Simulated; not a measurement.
# In_Si in SiO2 (P3_221), charge −1

Aim: the structure, spin and electronic states of In_Si in SiO2 (P3_221) with charge −1. The model is a cell of 72 host atoms with 1 Si taken out and 1 In put in.

Method: plane-wave PAW DFT, PBEsol; relaxation and single points of a defect supercell at fixed charge in a uniform background.

## Step 1: The starting structure

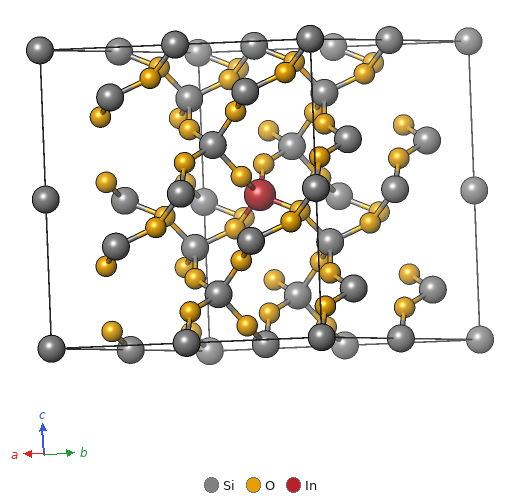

The cell as given, slightly off an axis (silicon grey, oxygen orange, indium red). Bonds to atoms that aren't drawn are left out. Some periodic images of atoms are drawn too.

The cell holds 72 atoms: 23 Si, 48 O and 1 In. Its edges and angles: a = 9.896 Å, b = 9.896 Å, c = 10.882 Å, α = 90.0°, β = 90.0°, γ = 120.0°. It derives from SiO2 (space group P3_221). Nearest the centre at fractional (0.265, 0.265, 0.500): In11 at 0.00 Å, O17 at 1.62 Å, O5 at 1.62 Å, O15 at 1.62 Å, O7 at 1.62 Å, Si10 at 3.08 Å, Si21 at 3.08 Å, Si3 at 3.08 Å. The cell carries charge −1.

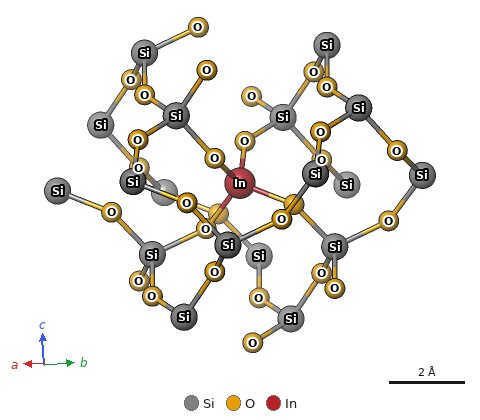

The atoms within 5 Å of the centre.

The host's dielectric constants go in as inputs: (2.49, 2.49, 2.52) for the electrons alone, (4.63, 4.63, 4.85) with the ions, from a response run on this crystal (DFPT, PBEsol) at that run's own cell.

The cell's shortest repeat is 9.9 Å.

## Step 2: Relaxation, PBEsol

Random displacements of about 0.05 Å break the site symmetry at the start, so that the relaxation can reach a distorted minimum if there is one. Forces are taken at one point at (¼, ¼, ¼). The cell holds 1 electron more than the neutral one, with a uniform background that keeps it neutral on the whole.

qm1.relax/input.yaml reads:

```yaml
crystal:
  lattice:
    - [9.89647401, 0.0, 0.0]
    - [-4.94823701, 8.5705979, 0.0]
    - [0.0, 0.0, 10.88248217]
  atoms:
    - { symbol: Si, position: [0.0, 0.23513139, 0.16666667] }
    - { symbol: Si, position: [0.26486861, 0.26486861, 0.0] }
    - { symbol: Si, position: [0.23513139, 0.0, 0.33333333] }
    - { symbol: O, position: [0.07267881, 0.36643258, 0.27399048] }
    - { symbol: O, position: [0.29375378, 0.42732119, 0.44065715] }
    - { symbol: O, position: [0.13356742, 0.20624622, 0.10732382] }
    - { symbol: O, position: [0.20624622, 0.13356742, 0.39267618] }
    - { symbol: O, position: [0.42732119, 0.29375378, 0.05934285] }
    - { symbol: O, position: [0.36643258, 0.07267881, 0.22600952] }
    - { symbol: Si, position: [0.0, 0.23513139, 0.66666667] }
    - { symbol: In, position: [0.26486861, 0.26486861, 0.5] }
    - { symbol: Si, position: [0.23513139, 0.0, 0.83333333] }
    - { symbol: O, position: [0.07267881, 0.36643258, 0.77399048] }
    - { symbol: O, position: [0.29375378, 0.42732119, 0.94065715] }
    - { symbol: O, position: [0.13356742, 0.20624622, 0.60732382] }
    - { symbol: O, position: [0.20624622, 0.13356742, 0.89267618] }
    - { symbol: O, position: [0.42732119, 0.29375378, 0.55934285] }
    - { symbol: O, position: [0.36643258, 0.07267881, 0.72600952] }
    - { symbol: Si, position: [0.0, 0.73513139, 0.16666667] }
    - { symbol: Si, position: [0.26486861, 0.76486861, 0.0] }
    - { symbol: Si, position: [0.23513139, 0.5, 0.33333333] }
    - { symbol: O, position: [0.07267881, 0.86643258, 0.27399048] }
    - { symbol: O, position: [0.29375378, 0.92732119, 0.44065715] }
    - { symbol: O, position: [0.13356742, 0.70624622, 0.10732382] }
    - { symbol: O, position: [0.20624622, 0.63356742, 0.39267618] }
    - { symbol: O, position: [0.42732119, 0.79375378, 0.05934285] }
    - { symbol: O, position: [0.36643258, 0.57267881, 0.22600952] }
    - { symbol: Si, position: [0.0, 0.73513139, 0.66666667] }
    - { symbol: Si, position: [0.26486861, 0.76486861, 0.5] }
    - { symbol: Si, position: [0.23513139, 0.5, 0.83333333] }
    - { symbol: O, position: [0.07267881, 0.86643258, 0.77399048] }
    - { symbol: O, position: [0.29375378, 0.92732119, 0.94065715] }
    - { symbol: O, position: [0.13356742, 0.70624622, 0.60732382] }
    - { symbol: O, position: [0.20624622, 0.63356742, 0.89267618] }
    - { symbol: O, position: [0.42732119, 0.79375378, 0.55934285] }
    - { symbol: O, position: [0.36643258, 0.57267881, 0.72600952] }
    - { symbol: Si, position: [0.5, 0.23513139, 0.16666667] }
    - { symbol: Si, position: [0.76486861, 0.26486861, 0.0] }
    - { symbol: Si, position: [0.73513139, 0.0, 0.33333333] }
    - { symbol: O, position: [0.57267881, 0.36643258, 0.27399048] }
    - { symbol: O, position: [0.79375378, 0.42732119, 0.44065715] }
    - { symbol: O, position: [0.63356742, 0.20624622, 0.10732382] }
    - { symbol: O, position: [0.70624622, 0.13356742, 0.39267618] }
    - { symbol: O, position: [0.92732119, 0.29375378, 0.05934285] }
    - { symbol: O, position: [0.86643258, 0.07267881, 0.22600952] }
    - { symbol: Si, position: [0.5, 0.23513139, 0.66666667] }
    - { symbol: Si, position: [0.76486861, 0.26486861, 0.5] }
    - { symbol: Si, position: [0.73513139, 0.0, 0.83333333] }
    - { symbol: O, position: [0.57267881, 0.36643258, 0.77399048] }
    - { symbol: O, position: [0.79375378, 0.42732119, 0.94065715] }
    - { symbol: O, position: [0.63356742, 0.20624622, 0.60732382] }
    - { symbol: O, position: [0.70624622, 0.13356742, 0.89267618] }
    - { symbol: O, position: [0.92732119, 0.29375378, 0.55934285] }
    - { symbol: O, position: [0.86643258, 0.07267881, 0.72600952] }
    - { symbol: Si, position: [0.5, 0.73513139, 0.16666667] }
    - { symbol: Si, position: [0.76486861, 0.76486861, 0.0] }
    - { symbol: Si, position: [0.73513139, 0.5, 0.33333333] }
    - { symbol: O, position: [0.57267881, 0.86643258, 0.27399048] }
    - { symbol: O, position: [0.79375378, 0.92732119, 0.44065715] }
    - { symbol: O, position: [0.63356742, 0.70624622, 0.10732382] }
    - { symbol: O, position: [0.70624622, 0.63356742, 0.39267618] }
    - { symbol: O, position: [0.92732119, 0.79375378, 0.05934285] }
    - { symbol: O, position: [0.86643258, 0.57267881, 0.22600952] }
    - { symbol: Si, position: [0.5, 0.73513139, 0.66666667] }
    - { symbol: Si, position: [0.76486861, 0.76486861, 0.5] }
    - { symbol: Si, position: [0.73513139, 0.5, 0.83333333] }
    - { symbol: O, position: [0.57267881, 0.86643258, 0.77399048] }
    - { symbol: O, position: [0.79375378, 0.92732119, 0.94065715] }
    - { symbol: O, position: [0.63356742, 0.70624622, 0.60732382] }
    - { symbol: O, position: [0.70624622, 0.63356742, 0.89267618] }
    - { symbol: O, position: [0.92732119, 0.79375378, 0.55934285] }
    - { symbol: O, position: [0.86643258, 0.57267881, 0.72600952] }
  host:
    repeats: [2, 2, 2]
    atoms:
      - { symbol: Si, position: [0.0, 0.47026278, 0.33333333] }
      - { symbol: Si, position: [0.52973722, 0.52973722, 0.0] }
      # ... 7 more atoms of the perfect host
total_charge: -1
basis:
  ecutwfc: 420
  xc_grid: 2
hamiltonian:
  xc: pbesol
  pseudopotentials: { kind: paw, paw: { folder: soft_1 }, xc_functional: pbe }
kpoints:
  mp_grid: { grid: [1, 1, 1], shift: [0.25, 0.25, 0.25] }
scf:
  occupations: { method: fixed }
  max_iter: 60
output:
  forces: true
  charged_corrections:
    epsilon: [2.49, 2.49, 2.52]
    static_epsilon: [4.63, 4.63, 4.85]
    defect_position: [0.264869, 0.264869, 0.5]
relax:
  f_tol: 0.02
  max_steps: 80
  random_displacement: { amplitude: 0.05, seed: 1199 }
checkpoint:
  write: "../qm1.relax.run"
  compress: false
  write_wavefunctions: true
  write_every: 100000
```

On the command line:

```bash
> dft run input.yaml --threads 4 --pin off --max-ram 7536MiB --backend cpu --events-out ev --progress --plain --runs-dir out
```

Numbers of over 12 decimals in the logs are rounded to 6 here.

Log:

```text
[... repeated set-up lines and file paths are left out, and long positions are rounded to six places ...]
Engine: dft, aarch64-unknown-linux-gnu
Pseudopotentials: kind: paw
Pseudopotential: Si, paw, valence charge 4, recommended cutoff 420 eV (normal), soft_1/Si.paw
Pseudopotential: O, paw, valence charge 6, recommended cutoff 420 eV (normal), soft_1/O.paw
Pseudopotential: In, paw, valence charge 13, recommended cutoff 420 eV (normal), soft_1/In.paw
Functional definition: PBEsol
  exchange = pbesol_x
  correlation = pbesol_c
Crystal: 72 atoms, lattice volume = 923.038 Å³
Basis set: ecut = 420 eV, 18049 PW (Γ), exchange–correlation on 144×144×150 points (8 copies of the dense FFT grid, shifted against one another)
Bands: 269, of which v1, the nominal top of the filled ones, is band 197 counted from 1 (196 counted from 0)
Symmetry: 1 space group operations
k-points: 1
Non-local potential: Si, projectors of the file, l = 0: 2, l = 1: 2, l = 2: 1
Non-local potential: O, projectors of the file, l = 0: 2, l = 1: 2, l = 2: 1
Non-local potential: In, projectors of the file, l = 0: 2, l = 1: 2, l = 2: 2, l = 3: 1
PAW form: soft (Blöchl's): semilocal exchange-correlation on the pseudo side does not see the compensation charge
PAW frozen core: Si, regenerated for the run's functional, and the local potential with it (the file was generated under x = pbe(κ = 0.804, μ = 0.219515), c = pbe(β = 0.066725))
PAW frozen core: O, regenerated for the run's functional, and the local potential with it (the file was generated under x = pbe(κ = 0.804, μ = 0.219515), c = pbe(β = 0.066725))
PAW frozen core: In, regenerated for the run's functional, and the local potential with it (the file was generated under x = pbe(κ = 0.804, μ = 0.219515), c = pbe(β = 0.066725))
PAW one-centre angular grid: Si, 110 points (default); XC on 64 Gauss nodes
PAW one-centre angular grid: O, 110 points (default); XC on 64 Gauss nodes
PAW one-centre angular grid: In, 590 points (default); XC on 64 Gauss nodes
Initial density: superposition of atomic densities (chi_scale 0.1, normalization cell, long waves kept (reshape's long-wave potential 0.41 eV rms))
Initial wavefunctions: pseudopotential atomic-orbital guess
Functional: x = pbesol(κ = 0.804, μ = 0.123457), c = pbesol(β = 0.046)
SCF iter   1: F=—  HF=-46836.744393 eV  |F-HF|=—  |Δ(HF+E_count)|=         —  Δρ=1.20e-1  dr2=1.29e2  ethr=3.10e-3  ⟨swp⟩=5.0  Hψ=972  notcnv=0  defer=70
preconditioner: auto → Resta (q_TF=auto, 2.367 Å⁻¹)  ε∞=2.8  [insulator: Δε(μ)=6.645 eV  Ē_g=18.034 eV  n_scr=212 (ndim 8)  ℏωp=24.3 eV  f_vac=0.006  ε∞_Penn≈2.8]
SCF iter   2: F=—  HF=-46801.119219 eV  |F-HF|=—  |Δ(HF+E_count)|=    3.56e1  Δρ=4.24e-2  dr2=9.20e0  ethr=3.10e-3  ⟨swp⟩=4.0  Hψ=627  notcnv=0  defer=69
SCF iter   3: F=—  HF=-46799.596629 eV  |F-HF|=—  |Δ(HF+E_count)|=    1.52e0  Δρ=1.96e-2  dr2=2.52e0  ethr=2.33e-3  ⟨swp⟩=2.0  Hψ=286  notcnv=0  defer=68
SCF iter   4: F=—  HF=-46799.314224 eV  |F-HF|=—  |Δ(HF+E_count)|=   2.82e-1  Δρ=2.54e-3  dr2=5.55e-2  ethr=6.40e-4  ⟨swp⟩=4.0  Hψ=440  notcnv=0  defer=69
SCF iter   5: F=—  HF=-46799.342734 eV  |F-HF|=—  |Δ(HF+E_count)|=   2.85e-2  Δρ=1.42e-3  dr2=1.52e-2  ethr=1.41e-5  ⟨swp⟩=3.0  Hψ=435  notcnv=0  defer=70
SCF iter   6: F=—  HF=-46799.350536 eV  |F-HF|=—  |Δ(HF+E_count)|=   7.80e-3  Δρ=6.40e-4  dr2=3.02e-3  ethr=3.86e-6  ⟨swp⟩=3.0  Hψ=401  notcnv=0  defer=70
SCF iter   7: F=—  HF=-46799.350430 eV  |F-HF|=—  |Δ(HF+E_count)|=   1.06e-4  Δρ=1.22e-4  dr2=1.32e-4  ethr=7.66e-7  ⟨swp⟩=2.0  Hψ=359  notcnv=0  defer=70
SCF iter   8: F=—  HF=-46799.350709 eV  |F-HF|=—  |Δ(HF+E_count)|=   2.78e-4  Δρ=6.72e-5  dr2=3.32e-5  ethr=3.34e-8  ⟨swp⟩=2.0  Hψ=400  notcnv=0  defer=70
SCF iter   9: F=-46799.350719 eV  HF=-46799.350718 eV  |F-HF|=1.44e-6  |Δ(HF+E_count)|=   9.08e-6  Δρ=2.08e-5  dr2=3.14e-6  ethr=2.54e-9  ⟨swp⟩=5.0  Hψ=920  notcnv=0
SCF 1 converged in 9 iterations: F = -46799.350719 eV  dr2 = 3.14e-6
  greatest PAW one-centre occupation: 0.993 electrons in one spin orbital (limit 2), on the In atom at site 10 (counted from 0), in its partial waves of l = 2
relax step   1: F+E_penalty+E_count = -46799.35071922 eV  Δ(F+E_penalty+E_count) = +0.000e0 eV  max|allowed force component| = 1.750e1 eV/Å  Δτ_max = 0.0000 Å  (9 SCF iters, dr2 threshold 1.00e-5 eV, accepted)
[... the SCF cycles and remarks between the steps are left out from here to the last step ...]
relax step   2: F+E_penalty+E_count = -46809.22151724 eV  Δ(F+E_penalty+E_count) = -9.871e0 eV  max|allowed force component| = 5.174e0 eV/Å  Δτ_max = 0.1996 Å  (6 SCF iters, dr2 threshold 1.00e-4 eV, accepted)
relax step   3: F+E_penalty+E_count = -46811.84883007 eV  Δ(F+E_penalty+E_count) = -2.627e0 eV  max|allowed force component| = 1.267e0 eV/Å  Δτ_max = 0.1674 Å  (6 SCF iters, dr2 threshold 1.00e-4 eV, accepted)
relax step   4: F+E_penalty+E_count = -46812.61370020 eV  Δ(F+E_penalty+E_count) = -7.649e-1 eV  max|allowed force component| = 2.692e-1 eV/Å  Δτ_max = 0.2000 Å  (6 SCF iters, dr2 threshold 1.00e-4 eV, accepted)
relax step   5: F+E_penalty+E_count = -46812.72826948 eV  Δ(F+E_penalty+E_count) = -1.146e-1 eV  max|allowed force component| = 1.042e-1 eV/Å  Δτ_max = 0.1079 Å  (7 SCF iters, dr2 threshold 4.53e-6 eV, accepted)
relax step   6: F+E_penalty+E_count = -46812.73561759 eV  Δ(F+E_penalty+E_count) = -7.348e-3 eV  max|allowed force component| = 2.871e-2 eV/Å  Δτ_max = 0.0370 Å  (7 SCF iters, dr2 threshold 6.79e-7 eV, accepted)
SCF iter   1: F=—  HF=-46812.737710 eV  |F-HF|=—  |Δ(HF+E_count)|=         —  Δρ=4.53e-4  dr2=1.17e-3  ethr=3.12e-6  ⟨swp⟩=5.0  Hψ=536  notcnv=0  defer=70
SCF iter   2: F=—  HF=-46812.737410 eV  |F-HF|=—  |Δ(HF+E_count)|=   3.00e-4  Δρ=2.53e-4  dr2=3.80e-4  ethr=2.97e-7  ⟨swp⟩=2.0  Hψ=409  notcnv=0  defer=70
SCF iter   3: F=—  HF=-46812.737338 eV  |F-HF|=—  |Δ(HF+E_count)|=   7.22e-5  Δρ=8.54e-5  dr2=4.64e-5  ethr=9.64e-8  ⟨swp⟩=2.0  Hψ=362  notcnv=0  defer=66
SCF iter   4: F=—  HF=-46812.736079 eV  |F-HF|=—  |Δ(HF+E_count)|=   1.26e-3  Δρ=2.43e-5  dr2=3.02e-6  ethr=1.18e-8  ⟨swp⟩=2.0  Hψ=354  notcnv=0  defer=66
SCF iter   5: F=—  HF=-46812.736080 eV  |F-HF|=—  |Δ(HF+E_count)|=   7.95e-7  Δρ=1.02e-5  dr2=7.86e-7  ethr=7.67e-10  ⟨swp⟩=2.0  Hψ=382  notcnv=0  defer=66
SCF iter   6: F=—  HF=-46812.736080 eV  |F-HF|=—  |Δ(HF+E_count)|=   1.63e-7  Δρ=3.63e-6  dr2=1.05e-7  ethr=1.99e-10  ⟨swp⟩=2.0  Hψ=354  notcnv=0  defer=66
SCF iter   7: F=-46812.736080 eV  HF=-46812.736080 eV  |F-HF|=6.09e-9  |Δ(HF+E_count)|=   3.48e-9  Δρ=1.34e-6  dr2=1.45e-8  ethr=2.54e-11  ⟨swp⟩=5.0  Hψ=825  notcnv=0
SCF 7 converged in 7 iterations: F = -46812.736080 eV  dr2 = 1.45e-8
relax step   7: F+E_penalty+E_count = -46812.73607967 eV  Δ(F+E_penalty+E_count) = -4.621e-4 eV  max|allowed force component| = 6.857e-3 eV/Å  Δτ_max = 0.0059 Å  (7 SCF iters, accepted)
NSCF: frozen V_eff on 1 k-points
the band table was solved once a step of the walk had ended and its energy, with any forces and stress, was formed, with the checks that follow a solve (1463 applications of the Hamiltonian). They found nothing against the state; [...]
SCF converged after 7 iterations
Free energy (F): -46812.736080 eV
Harris-Foulkes:  -46812.736080 eV  (|F-HF|=6.09e-9)
Internal energy: -46812.736080 eV  (E = F + TS)
E sigma→0 (E₀):  -46812.736080 eV
Fermi energy:    2.892864 eV
--- Per-component energies (eV) ---
  E_band       = -1708.295186
  E_kinetic    = 9477.147651
  E_local      = -24584.893737  (includes V_loc(G=0)·N_el)
  E_nonlocal   = 3372.870548
  E_hartree    = 9038.379390
  E_xc         = -4852.239041
  E_vxc        = -5584.085837  (∫ρ·V_xc dr)
  E_paw        = -23178.649692  (= ΣΔE_a)
  E_vpaw       = -2466.131281  (= ΣTr[D̂ρ^β])
  E_aug_tail   = 0.040223  (compensation charges beyond the density's cutoff)
  E_ewald      = -16088.047042
  E_core_change = 2.655620  (= ΣΔE_core)
  E_smearing   = -0.000000  (= −TS)
  E_closure    = -0.000000  (closes the sum)
  E_deformation_potential = -11.845846  (in the stress; not in F)
  Σ components = -46812.736080   (vs F -46812.736080, Δ=0.00e0)
--- Forces (eV/Å), atoms counted from 1 ---
  atom   1  Si     0.00203959    -0.00012452     0.00685724
  atom   2  Si    -0.00017911     0.00024694    -0.00085223
  atom   3  Si    -0.00043076    -0.00525319    -0.00223049
  [... 1 atom left out ...]
  atom   5  O      0.00094943    -0.00224392    -0.00055347
  [... 1 atom left out ...]
  atom   7  O     -0.00040242     0.00654449     0.00233488
  [... 2 atoms left out ...]
  atom  10  Si    -0.00458926    -0.00320739     0.00254295
  atom  11  In     0.00077301     0.00292565     0.00093419
  [... 3 atoms left out ...]
  atom  15  O      0.00562273     0.00255696    -0.00280010
  [... 1 atom left out ...]
  atom  17  O     -0.00216331    -0.00002934     0.00069441
  atom  18  O     -0.00172028    -0.00108853     0.00422829
  [... 2 atoms left out ...]
  atom  21  Si    -0.00368903     0.00408933     0.00122312
  [... 24 atoms left out ...]
  atom  46  Si     0.00659331    -0.00015616    -0.00084967
  [... 26 atoms left out ...]
  max |Σ_I F_I| component: 2.95e-5 eV/Å
--- Charged-cell corrections in eV (Makov–Payne, q = -1.000 e, ε = [4.630, 4.630, 4.850]) ---
  F (periodic)     = -46812.736080  (uncorrected; the corrections below are reported, never added to it)
  E_corr1          = +0.446651  (monopole, q²α_M/2ε̄L, of the cell on which ε is isotropic)
  F Makov-Payne    = -46812.289428  (F + E_corr1; no measured alignment; for a localised charge, not one spread in a band: unchecked)
  no potential alignment in this run, which stands beside a crystal: run the host's input off dft write-host-input, and read the two finished runs by dft place-levels (neither reads a slab, a wire or a sheet, whose cell leaves a vacuum)
--- Band table (eV) ---
  k-point 0: bands = ["-16.7315", "-16.5737", "-16.5421", "-16.5031", [... 261 left out ...] "14.0346", "14.0671", "14.1573", "14.2078"]
--- Relaxed structure (7 steps of the walk, 7 accepted, 0 SCFs on fresh bases) ---
  F+E_penalty+E_count = -46812.73607967 eV   max|allowed force component| = 6.857e-3 eV/Å
  atoms:
    - { symbol: Si, position: [0.006791, 0.240970, 0.172346] }
    - { symbol: Si, position: [0.271487, 0.271678, 0.000348] }
    - { symbol: Si, position: [0.225592, 0.002386, 0.323770] }
    [... 1 atom left out ...]
    - { symbol: O, position: [0.311160, 0.488902, 0.448030] }
    [... 1 atom left out ...]
    - { symbol: O, position: [0.190128, 0.137842, 0.356723] }
    [... 2 atoms left out ...]
    - { symbol: Si, position: [0.002408, 0.225817, 0.676898] }
    - { symbol: In, position: [0.283177, 0.283226, 0.500283] }
    [... 3 atoms left out ...]
    - { symbol: O, position: [0.137877, 0.190387, 0.643924] }
    [... 1 atom left out ...]
    - { symbol: O, position: [0.488787, 0.311068, 0.552555] }
    - { symbol: O, position: [0.372869, 0.074902, 0.721347] }
    [... 2 atoms left out ...]
    - { symbol: Si, position: [0.234381, 0.522359, 0.332447] }
    [... 24 atoms left out ...]
    - { symbol: Si, position: [0.522317, 0.234504, 0.668239] }
    [... 26 atoms left out ...]
```

It took 91 s on 4 threads of Arm Neoverse V1, shared host; peak memory 1.6 GiB.

Step by step:

```csv
step,energy less that of the first step (eV),largest force component (eV/Å)
1,0.0000,17.4959
2,-9.8708,5.1739
3,-12.4981,1.2666
4,-13.2630,0.2692
5,-13.3775,0.1042
6,-13.3849,0.0287
7,-13.3854,0.0069
```

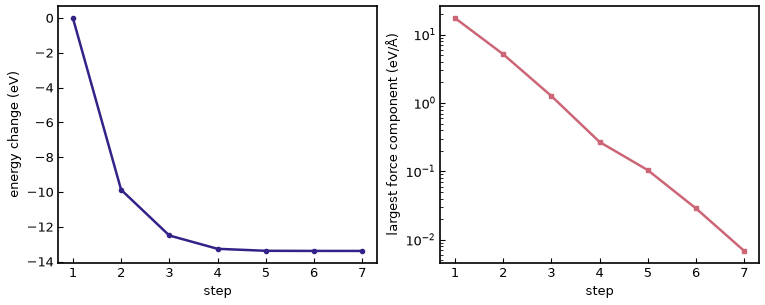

Energy and largest force along the relaxation.

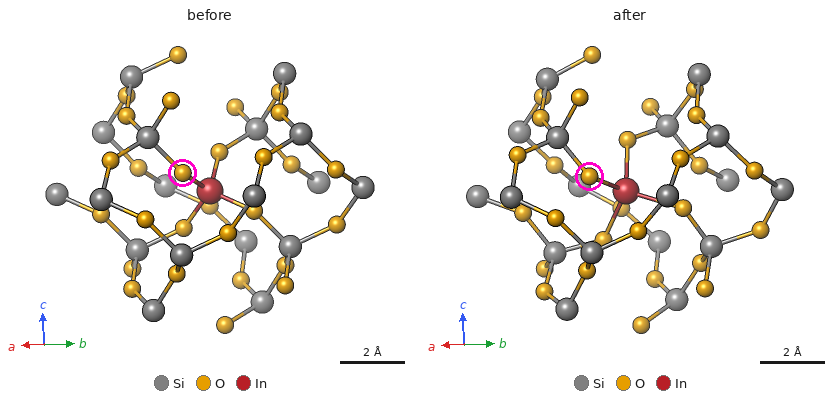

Before and after: the atoms that start within 5 Å of the centre. O17, which moves most, is ringed if it is among them.

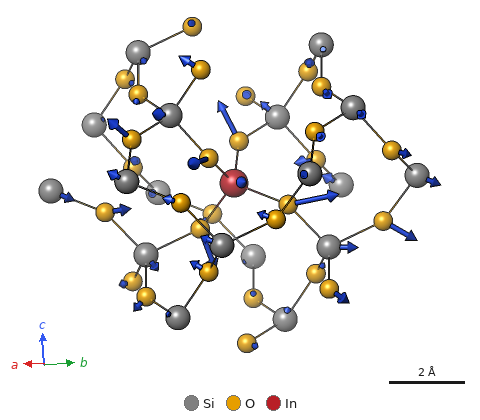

Displacements in the relaxation from the typed sites near the centre, exaggerated, the mean shift taken out; the longest in the cell stands for 0.55 Å.

The atoms that moved most (Å, from the sites as typed, ahead of the random displacement, the mean shift of all atoms taken out):

```csv
atom,dx,dy,dz,length
O17,0.523,0.147,-0.078,0.549
O5,-0.132,0.526,0.076,0.548
O7,-0.180,0.035,-0.395,0.436
O15,0.122,-0.138,0.395,0.435
O51,0.303,-0.050,0.192,0.362
O25,-0.195,0.235,-0.190,0.360
O53,0.213,-0.071,-0.026,0.227
O23,-0.169,0.148,0.026,0.226
```

The largest force component ends at 0.0069 eV/Å, within the tolerance of 0.02 eV/Å. The energy fell by 13.39 eV, counted from the randomly displaced start.

Neighbours of In11 at the end:

```csv
atom,distance (Å)
O17,1.995
O5,1.995
O7,2.008
O15,2.009
Si3,3.187
Si10,3.187
Si21,3.211
Si46,3.212
```

(Part 1 of 2 ends here.)

[Logs are printed without paths, hosts, clocks, repeated set-up lines and the standing remarks that a program may print on its own settings, such as how far it seeks lower states.]

[Hosts, paths, dates, database ids (printed as entryN), source tags and the programs' standing remarks are cut or masked in the printed files.]

[A defect's name tells the site on which it was built; relaxed atoms can leave that site.]

[For some hosts the program warned that the k-mesh of the response run may be too coarse for force constants and the static dielectric constant; such warnings are not shown here.]
